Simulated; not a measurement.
## Single-point calculation of Ca$_{12}$HClO$_{12}$ (part 1 of 2)

- system: Ca$_{12}$HClO$_{12}$ (slab, 26 atoms in the cell)
- method: DFT PBE, scalar-relativistic, plane waves, PAW, no spin polarisation

The structure derives from an entry of the Crystallography Open Database. It belongs to a series of runs on one base structure; here: the whole at its places in the relaxed adsorbed structure.

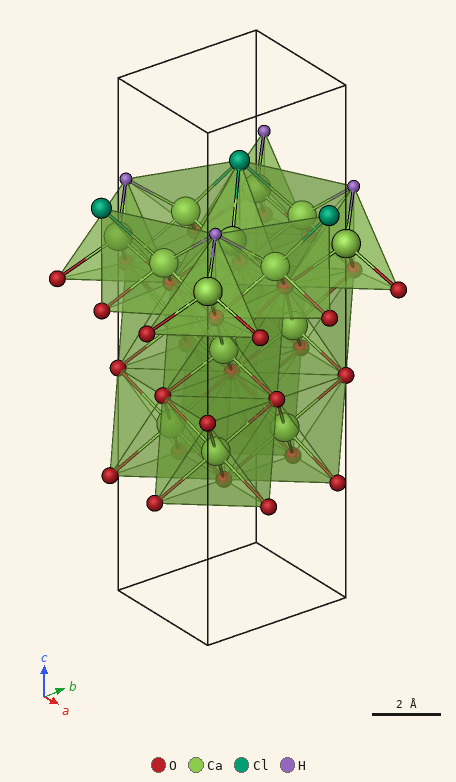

*The structure (polyhedral view of the cell of the calculation, with the vacuum cut short, seen slightly off an axis; polyhedra are completed across the faces of the cell).*

## The input
```yaml
crystal:
  lattice:
    - [6.8319513296, 0.0, 0.0]
    - [-3.4159756648, 5.9166434088, 0.0]
    - [0.0, 0.0, 25.6744311271]
  atoms:
    - { symbol: O, position: [0.1666666667, 0.3333333333, 0.3115940509] }
    - { symbol: O, position: [0.1666666667, 0.8333333333, 0.3115940509] }
    - { symbol: O, position: [0.6666666667, 0.3333333333, 0.3115940509] }
    - { symbol: O, position: [0.6666666667, 0.8333333333, 0.3115940509] }
    - { symbol: Ca, position: [0.3333333333, 0.1666666667, 0.3659113684] }
    - { symbol: Ca, position: [0.3333333333, 0.6666666667, 0.3659113684] }
    - { symbol: Ca, position: [0.8333333333, 0.1666666667, 0.3659113684] }
    - { symbol: Ca, position: [0.8333333333, 0.6666666667, 0.3659113684] }
    - { symbol: O, position: [0.5, 0.5, 0.4202286858] }
    - { symbol: O, position: [0.5, 0.0, 0.4202286858] }
    - { symbol: O, position: [0.0, 0.5, 0.4202286858] }
    - { symbol: O, position: [0.0, 0.0, 0.4202286858] }
    - { symbol: Ca, position: [0.6680795914, 0.3317595346, 0.4679239444] }
    - { symbol: Ca, position: [0.6659349343, 0.8352095972, 0.4675030477] }
    - { symbol: Ca, position: [0.1648195725, 0.3340123097, 0.4675042207] }
    - { symbol: Ca, position: [0.1676646131, 0.832338418, 0.4687964575] }
    - { symbol: O, position: [0.8336056291, 0.6679009175, 0.5355266663] }
    - { symbol: O, position: [0.8338192671, 0.1661760252, 0.5264110844] }
    - { symbol: O, position: [0.3335395156, 0.6664937734, 0.5300937434] }
    - { symbol: O, position: [0.3322476149, 0.1665151448, 0.5353565718] }
    - { symbol: Ca, position: [-0.0012188656, 0.4900363364, 0.5802567152] }
    - { symbol: Ca, position: [-0.0058222068, 0.0060301615, 0.5777273203] }
    - { symbol: Ca, position: [0.4976905346, 0.5021273988, 0.5771686398] }
    - { symbol: Ca, position: [0.5095914548, 0.0008152386, 0.5802679661] }
    - { symbol: Cl, position: [0.340757996, 0.6578876831, 0.6544332432] }
    - { symbol: H, position: [0.8376445543, 1.1616396441, 0.6272376841] }
basis:
  ecutwfc: 420
kpoints:
  mp_grid: { grid: [3, 3, 1] }
hamiltonian:
  xc: pbe
scf:
  occupations: { method: gaussian, width: 0.05 }
output:
  forces: true
  eigenvalues: true
  write_density: true
  volumetric_format: npy
efield:
  axis: 3
  dipole_correction: true
  ramp_width: 0.04
```

Run as:
```bash
dft run input.yaml --threads 4 --pin off --max-ram 12288MiB --backend cpu --events-out ev --progress --plain --runs-dir out
```

## The program's output
```
Engine: dft, x86_64-unknown-linux-gnu
Pseudopotentials: kind: paw
Pseudopotential: O, paw, valence charge 6, recommended cutoff 420 eV (normal), O.paw
Pseudopotential: Ca, paw, valence charge 10, recommended cutoff 420 eV (normal), Ca.paw
Pseudopotential: Cl, paw, valence charge 7, recommended cutoff 420 eV (normal), Cl.paw
Pseudopotential: H, paw, valence charge 1, recommended cutoff 420 eV (normal), H.paw
Functional definition: PBE
  parameter kappa = 0.804
  parameter beta = 0.06672455060314922
  exchange = pbe_x(kappa = kappa, mu = beta*pi^2/3)
  correlation = pbe_c(beta = beta)
Crystal: 26 atoms, lattice volume = 1037.817 Å³
Basis set: ecut = 420 eV, 20413 PW (Γ), exchange–correlation on 96×96×360 points (8 copies of the dense FFT grid, shifted against one another)
Bands: 126, of which v1, the nominal top of the filled ones, is band 100 counted from 1 (99 counted from 0)
Symmetry: 1 space group operations
Space group: P1 (ITA 1), of the structure as read, at distance tolerance 1.0e-4 Å
k-points: 5 of 9 (time reversal used)
Non-local potential: O, projectors of the file, l = 0: 2, l = 1: 2, l = 2: 1
Non-local potential: Ca, projectors of the file, l = 0: 3, l = 1: 2, l = 2: 2
Non-local potential: Cl, projectors of the file, l = 0: 2, l = 1: 2, l = 2: 2
Non-local potential: H, projectors of the file, l = 0: 2, l = 1: 1
PAW form: soft (Blöchl's): semilocal exchange-correlation on the pseudo side does not see the compensation charge
PAW one-centre angular grid: O, 110 points (default); XC on 64 Gauss nodes
PAW one-centre angular grid: Ca, 110 points (default); XC on 64 Gauss nodes
PAW one-centre angular grid: Cl, 110 points (default); XC on 64 Gauss nodes
PAW one-centre angular grid: H, 110 points (default); XC on 64 Gauss nodes
Initial density: superposition of atomic densities (neutral atoms: chi_scale 0, normalization atom), corrected by the library's trained network
Initial wavefunctions: pseudopotential atomic-orbital guess
Functional: x = pbe(κ = 0.804, μ = 0.2195149727645171), c = pbe(β = 0.06672455060314922)
SCF iter   1: F=—  HF=-29730.944692 eV  |F-HF|=—  |Δ(HF+E_count)|=         —  Δρ=1.13e-2  dr2=1.31e1  ethr=1.77e-3  p=1.121 e·Å  D=1.95e-1 V/Å  ΔV_dip=-5.02 eV  dr2_dipole=6.01e0  V_vac-E_F(+/−)=4.45/9.47 eV  ⟨swp⟩=13.4  Hψ=4107  notcnv=0  defer=76
efield: sawtooth ramp at fractional position 0.9630 (placed from the atoms, in the widest stretch of the axis that holds none; the zero of the levels goes with the place), width 0.0400; the density the first Hamiltonian is built on has a dipole p = 1.121 e·Å; the dipole correction subtracts the counter field D = 1.95e-1 V/Å, which shifts the + side's vacuum level by -5.02 eV against the − side's; the planar-averaged density in the ramp window peaks in size at 7.4e-6 e/Å³
preconditioner: auto → LDOS  [insulator: Δε(μ)=0.077 eV  Ē_g=15.478 eV  σ=0.050 eV  W_gap=0.71  n_scr=148 (ndim 8)  ℏωp=15.3 eV  f_vac=0.585  D(μ)=21.27/eV (n_scr^D=122)  ε∞_Penn≈2.0  β→1.0]
SCF iter   2: F=—  HF=-30359.422655 eV  |F-HF|=—  |Δ(HF+E_count)|=    6.28e2  Δρ=3.06e-1  dr2=1.92e4  ethr=1.77e-3  p=6.574 e·Å  D=1.15e0 V/Å  ΔV_dip=-29.43 eV  dr2_dipole=1.54e4  V_vac-E_F(+/−)=-5.30/24.13 eV  ⟨swp⟩=26.2  Hψ=6957  notcnv=0  defer=114  recentre
SCF iter   3: F=—  HF=-29730.784254 eV  |F-HF|=—  |Δ(HF+E_count)|=    6.29e2  Δρ=1.08e-2  dr2=1.24e1  ethr=1.77e-3  p=1.150 e·Å  D=2.00e-1 V/Å  ΔV_dip=-5.15 eV  dr2_dipole=5.73e0  V_vac-E_F(+/−)=4.32/9.47 eV  ⟨swp⟩=9.2  Hψ=2757  notcnv=0  defer=83
SCF iter   4: F=—  HF=-29730.469772 eV  |F-HF|=—  |Δ(HF+E_count)|=   3.14e-1  Δρ=5.29e-3  dr2=8.50e-1  ethr=1.77e-3  p=1.141 e·Å  D=1.99e-1 V/Å  ΔV_dip=-5.11 eV  dr2_dipole=2.15e-1  V_vac-E_F(+/−)=4.41/9.52 eV  ⟨swp⟩=1.6  Hψ=731  notcnv=0  defer=91
SCF iter   5: F=—  HF=-29730.445645 eV  |F-HF|=—  |Δ(HF+E_count)|=   2.41e-2  Δρ=3.21e-3  dr2=2.36e-1  ethr=4.25e-4  p=1.156 e·Å  D=2.01e-1 V/Å  ΔV_dip=-5.17 eV  dr2_dipole=9.72e-2  V_vac-E_F(+/−)=4.32/9.50 eV  ⟨swp⟩=2.0  Hψ=999  notcnv=0  defer=93
SCF iter   6: F=—  HF=-29730.542628 eV  |F-HF|=—  |Δ(HF+E_count)|=   9.70e-2  Δρ=9.92e-3  dr2=1.06e1  ethr=1.18e-4  p=1.187 e·Å  D=2.07e-1 V/Å  ΔV_dip=-5.31 eV  dr2_dipole=4.49e0  V_vac-E_F(+/−)=4.21/9.52 eV  ⟨swp⟩=2.8  Hψ=994  notcnv=0  defer=93  recentre
SCF iter   7: F=—  HF=-29730.436245 eV  |F-HF|=—  |Δ(HF+E_count)|=   1.06e-1  Δρ=2.85e-3  dr2=7.30e-1  ethr=1.18e-4  p=1.220 e·Å  D=2.13e-1 V/Å  ΔV_dip=-5.46 eV  dr2_dipole=3.64e-1  V_vac-E_F(+/−)=4.02/9.48 eV  ⟨swp⟩=2.8  Hψ=646  notcnv=0  defer=93
SCF iter   8: F=—  HF=-29730.432016 eV  |F-HF|=—  |Δ(HF+E_count)|=   4.23e-3  Δρ=1.95e-3  dr2=2.92e-1  ethr=1.18e-4  p=1.270 e·Å  D=2.21e-1 V/Å  ΔV_dip=-5.69 eV  dr2_dipole=1.32e-1  V_vac-E_F(+/−)=3.80/9.49 eV  ⟨swp⟩=2.0  Hψ=752  notcnv=0  defer=93
SCF iter   9: F=—  HF=-29730.434663 eV  |F-HF|=—  |Δ(HF+E_count)|=   2.65e-3  Δρ=2.39e-3  dr2=4.69e-1  ethr=1.18e-4  p=1.289 e·Å  D=2.25e-1 V/Å  ΔV_dip=-5.77 eV  dr2_dipole=2.03e-1  V_vac-E_F(+/−)=3.72/9.49 eV  ⟨swp⟩=1.0  Hψ=537  notcnv=0  defer=93
SCF iter  10: F=—  HF=-29730.433095 eV  |F-HF|=—  |Δ(HF+E_count)|=   1.57e-3  Δρ=1.44e-3  dr2=2.54e-1  ethr=1.18e-4  p=1.286 e·Å  D=2.24e-1 V/Å  ΔV_dip=-5.76 eV  dr2_dipole=1.21e-1  V_vac-E_F(+/−)=3.76/9.51 eV  ⟨swp⟩=1.0  Hψ=537  notcnv=0  defer=93
SCF iter  11: F=—  HF=-29730.431955 eV  |F-HF|=—  |Δ(HF+E_count)|=   1.14e-3  Δρ=5.18e-4  dr2=2.67e-2  ethr=1.18e-4  p=1.281 e·Å  D=2.23e-1 V/Å  ΔV_dip=-5.73 eV  dr2_dipole=1.28e-2  V_vac-E_F(+/−)=3.77/9.51 eV  ⟨swp⟩=1.0  Hψ=537  notcnv=0  defer=93
SCF iter  12: F=—  HF=-29730.431779 eV  |F-HF|=—  |Δ(HF+E_count)|=   1.75e-4  Δρ=1.95e-4  dr2=2.84e-4  ethr=1.34e-5  p=1.280 e·Å  D=2.23e-1 V/Å  ΔV_dip=-5.73 eV  dr2_dipole=1.60e-5  V_vac-E_F(+/−)=3.77/9.50 eV  ⟨swp⟩=1.2  Hψ=584  notcnv=0  defer=93
SCF iter  13: F=—  HF=-29730.431826 eV  |F-HF|=—  |Δ(HF+E_count)|=   4.66e-5  Δρ=8.69e-5  dr2=3.00e-4  ethr=1.42e-7  p=1.279 e·Å  D=2.23e-1 V/Å  ΔV_dip=-5.72 eV  dr2_dipole=1.21e-4  V_vac-E_F(+/−)=3.78/9.50 eV  ⟨swp⟩=2.8  Hψ=880  notcnv=0  defer=93
SCF iter  14: F=—  HF=-29730.431863 eV  |F-HF|=—  |Δ(HF+E_count)|=   3.72e-5  Δρ=8.19e-5  dr2=1.26e-4  ethr=1.42e-7  p=1.278 e·Å  D=2.23e-1 V/Å  ΔV_dip=-5.72 eV  dr2_dipole=2.85e-5  V_vac-E_F(+/−)=3.78/9.50 eV  ⟨swp⟩=1.8  Hψ=541  notcnv=0  defer=93
SCF iter  15: F=—  HF=-29730.431902 eV  |F-HF|=—  |Δ(HF+E_count)|=   3.95e-5  Δρ=5.88e-5  dr2=6.67e-5  ethr=6.29e-8  p=1.276 e·Å  D=2.23e-1 V/Å  ΔV_dip=-5.71 eV  dr2_dipole=5.35e-6  V_vac-E_F(+/−)=3.79/9.50 eV  ⟨swp⟩=2.0  Hψ=650  notcnv=0  defer=93
SCF iter  16: F=—  HF=-29730.431558 eV  |F-HF|=—  |Δ(HF+E_count)|=   3.45e-4  Δρ=6.62e-5  dr2=3.10e-5  ethr=3.33e-8  p=1.276 e·Å  D=2.22e-1 V/Å  ΔV_dip=-5.71 eV  dr2_dipole=4.07e-8  V_vac-E_F(+/−)=3.79/9.50 eV  ⟨swp⟩=2.0  Hψ=731  notcnv=0  defer=93
SCF iter  17: F=—  HF=-29730.431563 eV  |F-HF|=—  |Δ(HF+E_count)|=   5.16e-6  Δρ=5.55e-5  dr2=2.73e-5  ethr=1.55e-8  p=1.276 e·Å  D=2.22e-1 V/Å  ΔV_dip=-5.71 eV  dr2_dipole=4.74e-6  V_vac-E_F(+/−)=3.79/9.50 eV  ⟨swp⟩=2.0  Hψ=709  notcnv=0  defer=93
SCF iter  18: F=—  HF=-29730.431566 eV  |F-HF|=—  |Δ(HF+E_count)|=   3.48e-6  Δρ=1.68e-5  dr2=5.74e-6  ethr=1.36e-8  p=1.275 e·Å  D=2.22e-1 V/Å  ΔV_dip=-5.71 eV  dr2_dipole=9.40e-7  V_vac-E_F(+/−)=3.79/9.50 eV  ⟨swp⟩=1.8  Hψ=557  notcnv=0  defer=93
SCF iter  19: F=—  HF=-29730.431570 eV  |F-HF|=—  |Δ(HF+E_count)|=   3.76e-6  Δρ=1.59e-5  dr2=6.03e-6  ethr=2.87e-9  p=1.276 e·Å  D=2.22e-1 V/Å  ΔV_dip=-5.71 eV  dr2_dipole=9.23e-7  V_vac-E_F(+/−)=3.79/9.50 eV  ⟨swp⟩=2.6  Hψ=737  notcnv=0  defer=93
SCF iter  20: F=—  HF=-29730.431571 eV  |F-HF|=—  |Δ(HF+E_count)|=   5.13e-7  Δρ=2.21e-5  dr2=3.84e-6  ethr=2.87e-9  p=1.276 e·Å  D=2.22e-1 V/Å  ΔV_dip=-5.71 eV  dr2_dipole=6.54e-8  V_vac-E_F(+/−)=3.79/9.50 eV  ⟨swp⟩=1.4  Hψ=540  notcnv=0  defer=93
SCF iter  21: F=—  HF=-29730.431571 eV  |F-HF|=—  |Δ(HF+E_count)|=   2.40e-7  Δρ=1.34e-5  dr2=2.02e-6  ethr=1.92e-9  p=1.276 e·Å  D=2.22e-1 V/Å  ΔV_dip=-5.71 eV  dr2_dipole=2.79e-8  V_vac-E_F(+/−)=3.79/9.50 eV  ⟨swp⟩=1.8  Hψ=624  notcnv=0  defer=93
SCF iter  22: F=—  HF=-29730.431572 eV  |F-HF|=—  |Δ(HF+E_count)|=   6.48e-7  Δρ=6.04e-6  dr2=5.41e-7  ethr=1.01e-9  p=1.276 e·Å  D=2.22e-1 V/Å  ΔV_dip=-5.71 eV  dr2_dipole=1.16e-8  V_vac-E_F(+/−)=3.79/9.50 eV  ⟨swp⟩=2.0  Hψ=743  notcnv=0  defer=93
SCF iter  23: F=—  HF=-29730.431572 eV  |F-HF|=—  |Δ(HF+E_count)|=   2.11e-7  Δρ=3.39e-6  dr2=2.33e-7  ethr=2.70e-10  p=1.276 e·Å  D=2.22e-1 V/Å  ΔV_dip=-5.71 eV  dr2_dipole=6.67e-9  V_vac-E_F(+/−)=3.79/9.50 eV  ⟨swp⟩=2.4  Hψ=732  notcnv=0  defer=93
SCF iter  24: F=—  HF=-29730.431572 eV  |F-HF|=—  |Δ(HF+E_count)|=   4.05e-7  Δρ=3.45e-6  dr2=1.61e-7  ethr=1.16e-10  p=1.276 e·Å  D=2.22e-1 V/Å  ΔV_dip=-5.71 eV  dr2_dipole=3.01e-10  V_vac-E_F(+/−)=3.79/9.50 eV  ⟨swp⟩=1.8  Hψ=586  notcnv=0  defer=93
SCF iter  25: F=-29730.431573 eV  HF=-29730.431573 eV  |F-HF|=1.78e-7  |Δ(HF+E_count)|=   2.46e-7  Δρ=2.20e-6  dr2=5.91e-8  ethr=5.00e-11  p=1.276 e·Å  D=2.22e-1 V/Å  ΔV_dip=-5.71 eV  dr2_dipole=4.89e-10  V_vac-E_F(+/−)=3.79/9.50 eV  ⟨swp⟩=30.4  Hψ=5162  notcnv=0
SCF 1 converged in 25 iterations: F = -29730.431573 eV  dr2 = 5.91e-8
  greatest PAW one-centre occupation: 0.996 electrons in one spin orbital (limit 2), on the Ca atom at site 22 (counted from 0), in its partial waves of l = 0
```

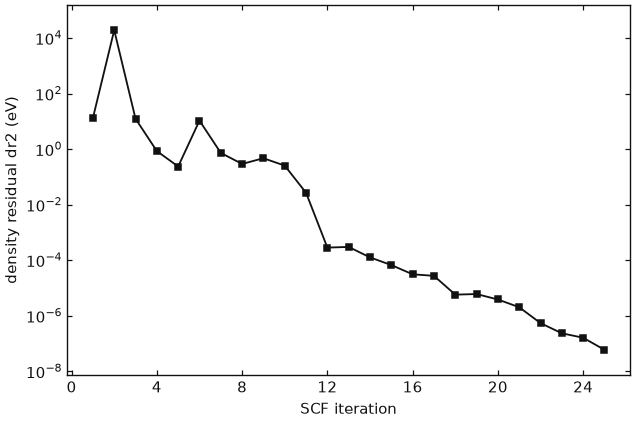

*Convergence of the self-consistent field: density residual dr2 against the SCF iteration.*

The residual falls unevenly and jumps up by a factor of two or more 2 times on the way down.

```
SCF converged after 25 iterations
Free energy (F): -29730.431573 eV
Harris-Foulkes:  -29730.431573 eV  (|F-HF|=1.78e-7)
Internal energy: -29730.373989 eV  (E = F + TS)
E sigma→0 (E₀):  -29730.402781 eV
Entropy (-TS):   -0.057584 eV (-2.215 meV/atom)
Fermi energy:    -0.795076 eV
Dipole field:    D = 0.222469 V/Å  (p = 1.275937 e·Å, saw-weighted, corrected)
Work function:   Φ+ = 3.7896 eV   Φ− = 9.5013 eV
Levels:          The Fermi level and band energies are counted from a zero that moves with the ramp; work functions are not
--- Per-component energies (eV) ---
  E_band       = -3342.580063
  E_kinetic    = 5623.834067
  E_local      = -177749.457915  (includes V_loc(G=0)·N_el)
  E_nonlocal   = 1371.373431
  E_hartree    = 85956.915915
  E_xc         = -2662.163360
  E_vxc        = -3335.388661  (∫ρ·V_xc dr)
  E_paw        = -12851.093649  (= ΣΔE_a)
  E_vpaw       = -1193.137051  (= ΣTr[D̂ρ^β])
  E_aug_tail   = 0.027323  (compensation charges beyond the density's cutoff)
  E_efield     = 0.141928  (sawtooth field / dipole correction)
  E_vefield    = 26.320650  (∫n·V_field dr)
  E_ewald      = 70580.048271
  E_smearing   = -0.057584  (= −TS)
  E_closure    = -0.000000  (closes the sum)
  Σ components = -29730.431573   (vs F -29730.431573, Δ=0.00e0)
--- Forces (eV/Å), atoms counted from 1 ---
  atom   1  O     -0.00925113     0.00304209     2.12753301
  atom   2  O      0.00753757    -0.00414457     2.09825056
  atom   3  O      0.00915299    -0.00547469     2.11318590
  atom   4  O     -0.00742976     0.00658162     2.12745385
  atom   5  Ca    -0.01036995    -0.01189720    -3.51285238
  atom   6  Ca    -0.00583706     0.00268278    -3.56831253
  atom   7  Ca     0.01045711    -0.00530794    -3.59413494
  atom   8  Ca     0.00542737     0.01435529    -3.51155486
  atom   9  O      0.06816553    -0.03788070     1.45455954
  atom  10  O     -0.11220651     0.01055191     1.41947190
  atom  11  O     -0.06680340     0.09160668     1.42066987
  atom  12  O      0.10915340    -0.06475540     1.44376118
  atom  13  Ca    -0.00210132     0.00284303    -0.00049216
  atom  14  Ca     0.00044245    -0.00368007    -0.00161825
  atom  15  Ca     0.00157371     0.00312153    -0.00313449
  atom  16  Ca     0.00107156    -0.00081220    -0.00680683
  atom  17  O      0.00698592     0.00629345    -0.00375237
  atom  18  O     -0.00250364     0.00036844     0.01621294
  atom  19  O     -0.00918836     0.00240632     0.01739872
  atom  20  O     -0.00336557    -0.01242632     0.00503782
  atom  21  Ca    -0.01366019    -0.01179272    -0.01268313
  atom  22  Ca     0.00562785    -0.00372728    -0.00526318
  atom  23  Ca     0.00036657     0.00022131     0.00143238
  atom  24  Ca     0.00255090     0.02049331    -0.01392771
  atom  25  Cl     0.01571448    -0.00393209    -0.01056555
  atom  26  H     -0.00150104     0.00125798     0.00004346
  max |Σ_I F_I| component: 8.72e-5 eV/Å
```

Run time: the PBE single point behind this (26 atoms in its input) needed 48 s on 4 threads of Intel Xeon Platinum 8488C (Sapphire Rapids), with a peak memory of 2.5 GiB. The host was shared with other jobs. The program was a development build.
